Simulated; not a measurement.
## GaP (F-43m): Cl_P, q = +1

Wanted: the geometry of Cl_P at charge +1 in GaP (F-43m), and the states that it brings. We take a cell of 54 host atoms with 1 P taken out and 1 Cl put in.

Program: an electronic-structure code. Level of theory: plane-wave PAW DFT, r2SCAN and HSE06; relaxation and single points of a defect supercell at fixed charge in a uniform background. Results are calculated unless marked as measured.

## (1) Set-up

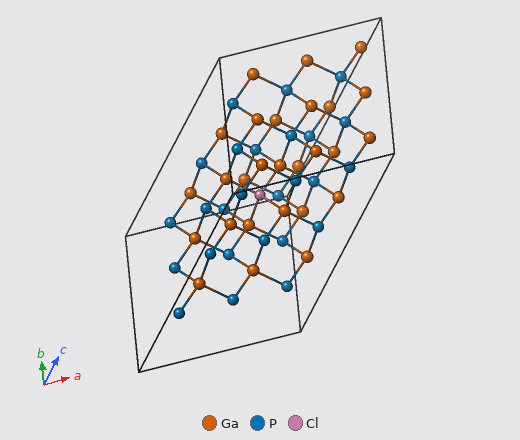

The cell as given, from a free direction (gallium orange, phosphorus blue, chlorine pink).

The cell holds 54 atoms: 27 Ga, 26 P and 1 Cl. Its edges and angles: a = 11.565 Å, b = 11.565 Å, c = 11.565 Å, α = 60.0°, β = 60.0°, γ = 60.0°. It derives from GaP (space group F-43m). Nearest the centre at fractional (0.583, 0.583, 0.250): Cl26 at 0.00 Å, Ga33 at 2.36 Å, Ga45 at 2.36 Å, Ga49 at 2.36 Å, Ga51 at 2.36 Å, P8 at 3.85 Å, P20 at 3.85 Å, P10 at 3.85 Å. The cell carries charge +1.

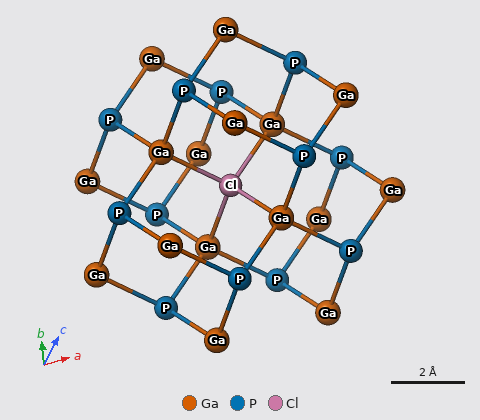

The atoms within 5 Å of the centre.

Coordinates:

```xyz
54
Lattice="0.0000 8.1774 8.1774 8.1774 0.0000 8.1774 8.1774 8.1774 0.0000" Properties=species:S:1:pos:R:3 pbc="T T T"
Ga    0.0000    0.0000    0.0000
P     4.0887    4.0887    4.0887
Ga    2.7258    2.7258    0.0000
P     6.8145    6.8145    4.0887
Ga    5.4517    5.4517    0.0000
P     9.5404    9.5404    4.0887
Ga    2.7258    0.0000    2.7258
P     6.8145    4.0887    6.8145
Ga    5.4516    2.7258    2.7258
P     9.5403    6.8145    6.8145
Ga    8.1774    5.4517    2.7258
P    12.2662    9.5404    6.8145
Ga    5.4517    0.0000    5.4517
P     9.5404    4.0887    9.5404
Ga    8.1774    2.7258    5.4517
P    12.2662    6.8145    9.5404
Ga   10.9033    5.4517    5.4517
P    14.9920    9.5404    9.5404
Ga    0.0000    2.7258    2.7258
P     4.0887    6.8145    6.8145
Ga    2.7258    5.4516    2.7258
P     6.8145    9.5403    6.8145
Ga    5.4517    8.1774    2.7258
P     9.5404   12.2662    6.8145
Ga    2.7258    2.7258    5.4516
Cl    6.8145    6.8145    9.5403
Ga    5.4516    5.4516    5.4516
P     9.5403    9.5403    9.5403
Ga    8.1774    8.1774    5.4516
P    12.2662   12.2662    9.5403
Ga    5.4517    2.7258    8.1774
P     9.5404    6.8145   12.2662
Ga    8.1774    5.4516    8.1774
P    12.2662    9.5403   12.2662
Ga   10.9033    8.1774    8.1774
P    14.9920   12.2662   12.2662
Ga    0.0000    5.4517    5.4517
P     4.0887    9.5404    9.5404
Ga    2.7258    8.1774    5.4517
P     6.8145   12.2662    9.5404
Ga    5.4517   10.9033    5.4517
P     9.5404   14.9920    9.5404
Ga    2.7258    5.4517    8.1774
P     6.8145    9.5404   12.2662
Ga    5.4516    8.1774    8.1774
P     9.5403   12.2662   12.2662
Ga    8.1774   10.9033    8.1774
P    12.2662   14.9920   12.2662
Ga    5.4517    5.4517   10.9033
P     9.5404    9.5404   14.9920
Ga    8.1774    8.1774   10.9033
P    12.2662   12.2662   14.9920
Ga   10.9033   10.9033   10.9033
P    14.9920   14.9920   14.9920
```

Screening for the image-charge correction: ε∞ = 10.68, ε0 = 12.72, computed on the host (DFPT, PBEsol).

The cell's shortest repeat is 11.6 Å.

Spin is on, and the cell's moment is fixed at 1 μB.

## (2) Relaxation, r2SCAN

Random displacements of about 0.05 Å break the site symmetry at the start, so that the relaxation can reach a distorted minimum if there is one. Forces are taken on a 2×2×2 shifted mesh. The cell holds 1 electron fewer than the neutral one, with a uniform background that keeps it neutral on the whole. The electron count is odd, so at least one spin is unpaired; this run locks the moment at 1 μB.

Contents of qp1_M1.relax/input.yaml:

```yaml
crystal:
  lattice:
    - [0.0, 2.7258125, 2.7258125]
    - [2.7258125, 0.0, 2.7258125]
    - [2.7258125, 2.7258125, 0.0]
  atoms:
    - { symbol: Ga, position: [0.0, 0.0, 0.0] }
    - { symbol: P, position: [0.75, 0.75, 0.75] }
  supercell: [3, 3, 3]
  defects: [{ substitution: { at: 25, symbol: Cl } }]
total_charge: 1
basis:
  ecutwfc: 500
  xc_grid: 2
hamiltonian:
  xc: r2scan
  pseudopotentials: { kind: paw, paw: { folder: soft_1 } }
kpoints:
  mp_grid: { grid: [2, 2, 2], shift: [0.5, 0.5, 0.5] }
magnetization:
  spin_polarized: true
  initial_magnetization: 1
  spin_locking: { lock_magnetization: hard }
scf:
  occupations: { method: fixed }
  max_iter: 60
output:
  forces: true
  charged_corrections:
    epsilon: 10.68
    static_epsilon: 12.72
    defect_position: [0.583333, 0.583333, 0.25]
relax:
  f_tol: 0.02
  max_steps: 60
  random_displacement: { amplitude: 0.05, seed: 7305 }
checkpoint:
  write: "../qp1_M1.relax.run"
  compress: false
  write_wavefunctions: true
  write_every: 100000
```

On the command line:

```console
$ dft run input.yaml --threads 32 --pin off --max-ram 84787MiB --backend cuda --events-out ev --progress --plain --runs-dir out --max-vram 78GiB
```

Numbers of over 12 decimals in the logs are rounded to 6 here.

The program printed:

```text
[... repeated set-up lines and file paths are left out, and long positions are rounded to six places ...]
Warning: This run holds its total moment fixed (magnetization.spin_locking.lock_magnetization: hard) and mixes its density by anderson or broyden (scf.mixing.algorithm, typed or taken by auto). [...]
Engine: dft, aarch64-unknown-linux-gnu
Pseudopotentials: kind: paw
Pseudopotential: Ga, paw, valence charge 13, recommended cutoff 500 eV (meta_gga), soft_1/Ga.paw
Pseudopotential: P, paw, valence charge 5, recommended cutoff 500 eV (meta_gga), soft_1/P.paw
Pseudopotential: Cl, paw, valence charge 7, recommended cutoff 500 eV (meta_gga), soft_1/Cl.paw
Functional definition: r2SCAN
  parameter k0 = 0.174
  parameter k1 = 0.065
  parameter a1 = 4.9479
  exchange = r2scan_x(k0 = k0, k1 = k1, a1 = a1)
  correlation = r2scan_c
[...]
Crystal: 54 atoms, lattice volume = 1093.658 Å³
Basis set: ecut = 500 eV, 27725 PW (Γ), exchange–correlation on 180×180×180 points (8 copies of the dense FFT grid, shifted against one another)
Bands: 298, of which v1, the nominal top of the filled ones, is band 244 counted from 1 (243 counted from 0)
Symmetry: 1 space group operations
k-points: 4 of 8 (time reversal used)
Non-local potential: Ga, projectors of the file, l = 0: 2, l = 1: 2, l = 2: 3, l = 3: 1
Non-local potential: P, projectors of the file, l = 0: 2, l = 1: 2, l = 2: 1
Non-local potential: Cl, projectors of the file, l = 0: 2, l = 1: 2, l = 2: 1
PAW form: soft (Blöchl's): semilocal exchange-correlation on the pseudo side does not see the compensation charge
PAW frozen core: Ga, regenerated for the run's functional (the file was generated under x = pbe(κ = 0.804, μ = 0.219515), c = pbe(β = 0.066725))
PAW frozen core: P, regenerated for the run's functional (the file was generated under x = pbe(κ = 0.804, μ = 0.219515), c = pbe(β = 0.066725))
PAW frozen core: Cl, regenerated for the run's functional (the file was generated under x = pbe(κ = 0.804, μ = 0.219515), c = pbe(β = 0.066725))
PAW one-centre angular grid: Ga, 590 points (default); XC on 160 Gauss nodes
PAW one-centre angular grid: P, 302 points (default); XC on 160 Gauss nodes
PAW one-centre angular grid: Cl, 302 points (default); XC on 160 Gauss nodes
Initial density: superposition of atomic densities (chi_scale 0.1, normalization cell, long waves kept (reshape's long-wave potential 0.41 eV rms))
Starting moments: Σ|m| = 1 μB on 54 of 54 sites
Initial wavefunctions: pseudopotential atomic-orbital guess
[...]
Functional: x = r2scan, c = r2scan; τ floored in thin density (d = 2e-4 eV/Å³)
SCF iter   1: F=—  HF=-123203.232188 eV  |Δ(HF+E_count)|=         —  Δρ=3.05e-2 (↑2.89e-2 ↓3.05e-2)  dr2=6.60e1  dr2_τ=2.03e-1  dr2_m=2.03e-2  M=1.000 μB ∫|m|=1.007 μB  Hψ=7404
preconditioner: auto → Resta (q_TF=auto, 2.384 Å⁻¹)  ε∞=3.9  [insulator: Δε(μ)=0.062 eV  Ē_g=14.538 eV  n_scr=258 (ndim 8)  ℏωp=24.8 eV  f_vac=0.000  ε∞_Penn≈3.9]
spin=Collinear: Resta preconditioning applied to the charge; magnetization (m = ρ↑ − ρ↓) channel mixes plain (no charge-response kernel on spin).
SCF iter   2: F=—  HF=-123194.790239 eV  |Δ(HF+E_count)|=    8.44e0  Δρ=2.08e-2 (↑2.08e-2 ↓2.06e-2)  dr2=2.51e1  dr2_τ=3.06e-2  dr2_m=2.61e-3  M=1.000 μB ∫|m|=1.036 μB  Hψ=4656  κ⁻¹=1.0e0(r=1)
[...]
SCF iter  13: F=-123191.544829 eV  HF=-123191.544828 eV  |Δ(HF+E_count)|=   1.60e-6  Δρ=6.96e-6 (↑6.96e-6 ↓6.45e-6)  dr2=1.11e-6  dr2_τ=7.83e-9  dr2_m=2.76e-8  M=1.000 μB ∫|m|=1.138 μB  Hψ=6632
SCF 1 converged in 13 iterations: F = -123191.544829 eV  dr2 = 1.11e-6
  greatest PAW one-centre occupation: 0.994 electrons in one spin orbital (limit 2), on the Ga atom at site 50 (counted from 0), in its partial waves of l = 2
relax step   1: F+E_penalty+E_count = -123191.54482860 eV  Δ(F+E_penalty+E_count) = +0.000e0 eV  max|allowed force component| = 2.018e0 eV/Å  Δτ_max = 0.0000 Å  (13 SCF iters, dr2 threshold 1.00e-5 eV, accepted)
[... the SCF cycles and remarks between the steps are left out from here to the last step ...]
relax step   2: F+E_penalty+E_count = -123193.46875021 eV  Δ(F+E_penalty+E_count) = -1.924e0 eV  max|allowed force component| = 7.181e-1 eV/Å  Δτ_max = 0.1750 Å  (9 SCF iters, dr2 threshold 1.00e-4 eV, accepted)
relax step   3: F+E_penalty+E_count = -123193.79939902 eV  Δ(F+E_penalty+E_count) = -3.306e-1 eV  max|allowed force component| = 1.755e-1 eV/Å  Δτ_max = 0.1084 Å  (9 SCF iters, dr2 threshold 3.22e-5 eV, accepted)
relax step   4: F+E_penalty+E_count = -123193.81979398 eV  Δ(F+E_penalty+E_count) = -2.039e-2 eV  max|allowed force component| = 2.138e-2 eV/Å  Δτ_max = 0.0467 Å  (9 SCF iters, dr2 threshold 1.93e-6 eV, accepted)
[...]
SCF 5 converged in 8 iterations: F = -123193.820101 eV  dr2 = 1.97e-8
relax step   5: F+E_penalty+E_count = -123193.82010062 eV  Δ(F+E_penalty+E_count) = -3.066e-4 eV  max|allowed force component| = 6.422e-3 eV/Å  Δτ_max = 0.0060 Å  (8 SCF iters, accepted)
[...]
SCF iter   2: F=-123193.820101 eV  HF=-123193.820101 eV  |Δ(HF+E_count)|=   1.19e-8  Δρ=5.02e-7 (↑5.02e-7 ↓4.96e-7)  dr2=1.13e-8  dr2_τ=3.74e-11  dr2_m=1.18e-11  M=1.000 μB ∫|m|=1.090 μB  Hψ=5341
SCF 6 converged in 2 iterations: F = -123193.820101 eV  dr2 = 1.13e-8
[...]
NSCF: frozen V_eff on 4 k-points
the band table was solved once a step of the walk had ended and its energy, with any forces and stress, was formed, with the checks that follow a solve (8451 applications of the Hamiltonian). They found nothing against the state; [...]
SCF converged after 2 iterations
Stability not checked: this state was not tested for a lower state beside it, because the mixer in use, unlike msr1, does not test its closes by its own steps (another_mixer; see scf.mixing.algorithm and scf.lower_state_search)
Magnetization: 1.0000 μB (244.0000 up, 243.0000 down)
Absolute magnetization: 1.0822 μB (∫|ρ↑−ρ↓|, with the PAW one-centre terms)
Spin contamination: 0.0018 ħ² per cell (⟨S²⟩ above its minimum at these occupations)
Per-site moments (μB) at R_I (Å): [(0.00110484, 0.971933), (0.000125387, 0.972153), (0.00743551, 0.972089), [... 6 left out ...]
Free energy (F): -123193.820101 eV
Harris-Foulkes:  -123193.820101 eV  (|F-HF|=1.21e-8)
Internal energy: -123193.820101 eV  (E = F + TS)
E sigma→0 (E₀):  -123193.820101 eV
Fermi energy:    8.535449 (↑ 8.621215, ↓ 6.659890) eV
--- Per-component energies (eV) ---
  E_band       = -1860.588219
  E_kinetic    = 4936.125411
  E_local      = -45456.674109  (includes V_loc(G=0)·N_el)
  E_nonlocal   = -1598.729580
  E_hartree    = 27541.290800
  E_xc         = -3421.041225
  E_vxc        = -3373.674659  (∫ρ·V_xc dr)
  E_paw        = -69569.367511  (= ΣΔE_a)
  E_vpaw       = -11612.243281  (= ΣTr[D̂ρ^β])
  E_aug_tail   = 0.000854  (compensation charges beyond the density's cutoff)
  E_vtau       = 162.024474  (kinetic-family band-sum trace: ∫τ·v_τ [+ j·A + Jᵃ·Aᵃ] dr)
  E_ewald      = -35605.293672
  E_core_change = -20.131069  (= ΣΔE_core)
  E_smearing   = -0.000000  (= −TS)
  E_closure    = -0.000000  (closes the sum)
  E_deformation_potential = 13.439342  (in the stress; not in F)
  Σ components = -123193.820101   (vs F -123193.820101, Δ=0.00e0)
--- Forces (eV/Å), atoms counted from 1 ---
  atom   1  Ga    -0.00169261    -0.00176429     0.00050879
  atom   2  P     -0.00081699    -0.00085181     0.00332131
  [... 4 atoms left out ...]
  [... 48 more lines of this table ...]
  max |Σ_I F_I| component: 4.68e-4 eV/Å
--- Charged-cell corrections in eV (Makov–Payne, q = +1.000 e, ε = 12.720) ---
  F (periodic)     = -123193.820101  (uncorrected; the corrections below are reported, never added to it)
  E_corr1          = +0.158677  (monopole, q²α_M/2εL)
  F Makov-Payne    = -123193.661424  (F + E_corr1; no measured alignment; for a localised charge, not one spread in a band: unchecked)
  no potential alignment in this run, which stands beside a crystal: run the host's input off dft write-host-input, and read the two finished runs by dft place-levels (neither reads a slab, a wire or a sheet, whose cell leaves a vacuum)
--- Band table (eV; the first three rows and the last of 8) ---
  k-point 0 ↑: bands = ["-10.4297", "-8.4811", "-8.4501", "-8.4500", "-8.4331", "-8.4326", "-8.4008", "-8.4005", "-8.3970", "-8.3948", [... rest cut ...]
  k-point 1 ↑: bands = ["-10.4296", "-8.4810", "-8.4502", "-8.4500", "-8.4329", "-8.4316", "-8.4004", "-8.3974", "-8.3973", "-8.3966", [... rest cut ...]
--- Relaxed structure (5 steps of the walk, 5 accepted, 0 SCFs on fresh bases) ---
  F+E_penalty+E_count = -123193.82010062 eV   max|allowed force component| = 6.422e-3 eV/Å
  atoms:
    - { symbol: Ga, position: [0.000152, 0.000175, 0.000500] }
    - { symbol: P, position: [0.250191, 0.250225, 0.250183] }
    [... 4 atoms left out ...]
  [... 48 more lines of this table ...]
```

The job ended after 21 s (1 × NVIDIA GB200 with 32 threads of Arm Neoverse V2, shared host; peak memory 5.1 GiB; 1.7 min of CPU time).

The steps of the relaxation:

```
step  energy less that of the first step (eV)  largest force component (eV/Å)
   1                                   0.0000                          2.0176
   2                                  -1.9239                          0.7181
   3                                  -2.2546                          0.1755
   4                                  -2.2750                          0.0214
   5                                  -2.2753                          0.0064
```

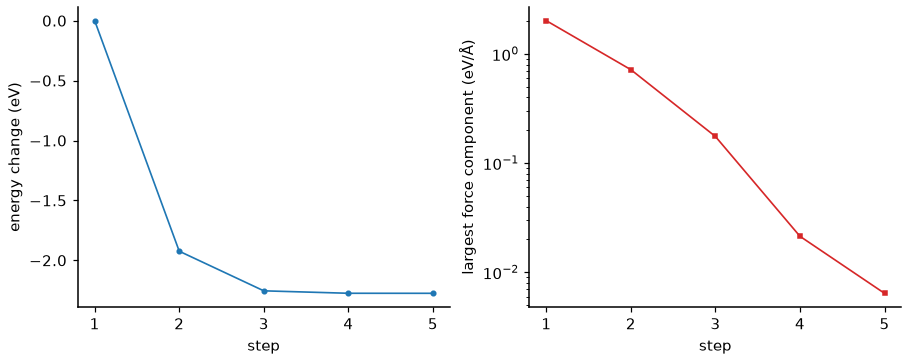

Energy and largest force along the relaxation.

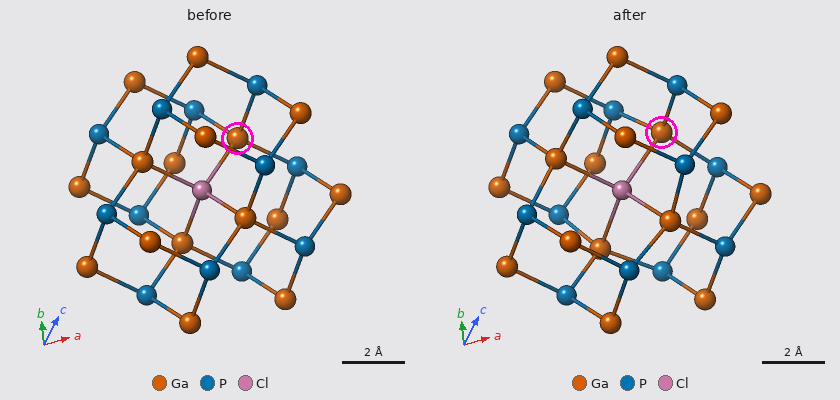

Before and after: the atoms that start within 5 Å of the centre. Ga51, which moves most, is ringed if it is among them.

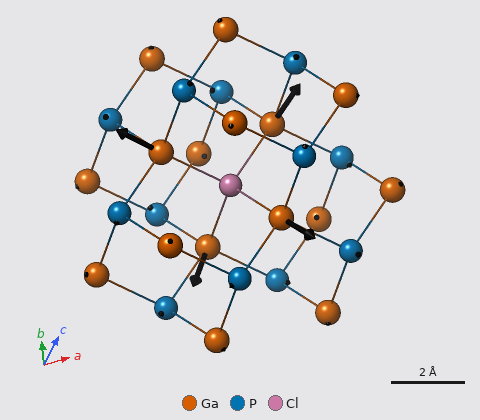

Displacements in the relaxation from the typed sites near the centre, exaggerated, the mean shift taken out; the longest in the cell stands for 0.27 Å.

The atoms that moved most (Å, from the sites as typed, ahead of the random displacement, the mean shift of all atoms taken out):

```
atom      dx      dy      dz  length
Ga51   0.159   0.159   0.158   0.275
Ga49  -0.153  -0.154   0.159   0.269
Ga45  -0.153   0.159  -0.153   0.269
Ga33   0.159  -0.153  -0.153   0.268
 P22   0.021   0.011  -0.012   0.027
 P38  -0.012   0.011   0.021   0.027
 P36   0.021  -0.013   0.011   0.027
 P14   0.011  -0.012   0.021   0.027
```

The largest force component ends at 0.0064 eV/Å, within the tolerance of 0.02 eV/Å. The energy fell by 2.28 eV, counted from the randomly displaced start.

Neighbours of Cl26 at the end:

```
atom  distance (Å)
Ga33         2.628
Ga45         2.630
Ga49         2.630
Ga51         2.636
  P8         3.870
 P32         3.870
 P28         3.870
 P44         3.870
 P20         3.870
 P10         3.871
 P30         3.871
 P14         3.871
 P22         3.871
 P36         3.872
 P38         3.872
 P48         3.872
```

(Continued in part 2 of 2.)

[Logs are printed without paths, hosts, clocks, repeated set-up lines and the standing remarks that a program may print on its own settings, such as how far it seeks lower states.]

[Hosts, paths, dates, database ids (printed as entryN), source tags and the programs' standing remarks are cut or masked in the printed files.]

[A defect's name tells the site on which it was built; relaxed atoms can leave that site.]

[For some hosts the program warned that the k-mesh of the response run may be too coarse for force constants and the static dielectric constant; such warnings are not shown here.]
